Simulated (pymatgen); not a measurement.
# Reading strain from powder lines: TiSi₂

TiSi₂, orthorhombic, space group Immm (No. 71); a = 2.946 Å, b = 3.424 Å and c = 8.424 Å (computed by DFT). Kinematic patterns for X-rays of 1.2398 Å, computed for this cell and for copies with all axes scaled by −2.0 % and +0.5 %.

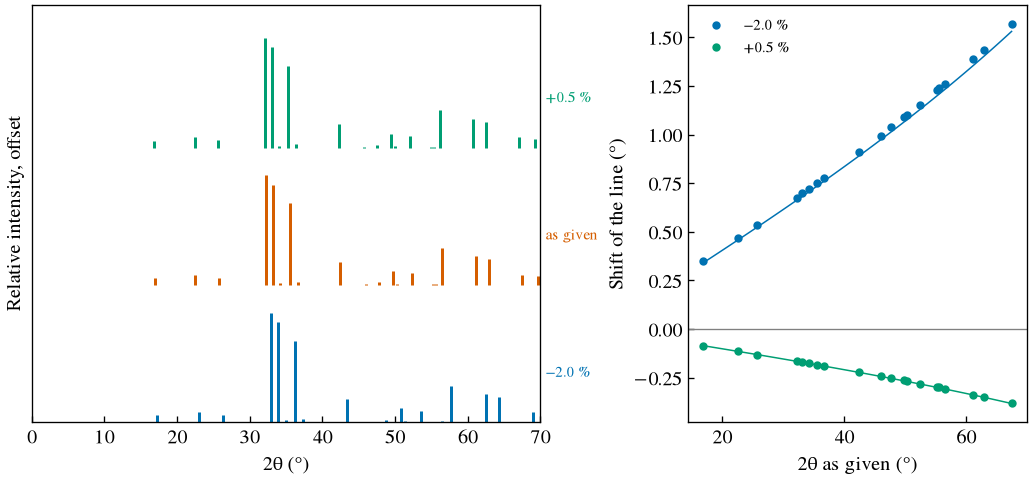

When every axis shrinks by 2.0 %, (002) at 16.93° moves by 0.35° and (220) at 67.45° by 1.57°. Differentiating Bragg's law gives Δ(2θ) = −2 tan θ · Δd/d (the curves on the right), so the same strain shifts lines at high angles most. That's why lattice constants are best taken from them. The structure is taken as given: this run doesn't tell whether it is the form that the compound takes at room conditions.

Wall times of the underlying runs (pymatgen, X-ray powder pattern, TiSi2): 3 runs, 1.6 to 1.7 s each, on 1 thread of Arm Neoverse V1, shared host.
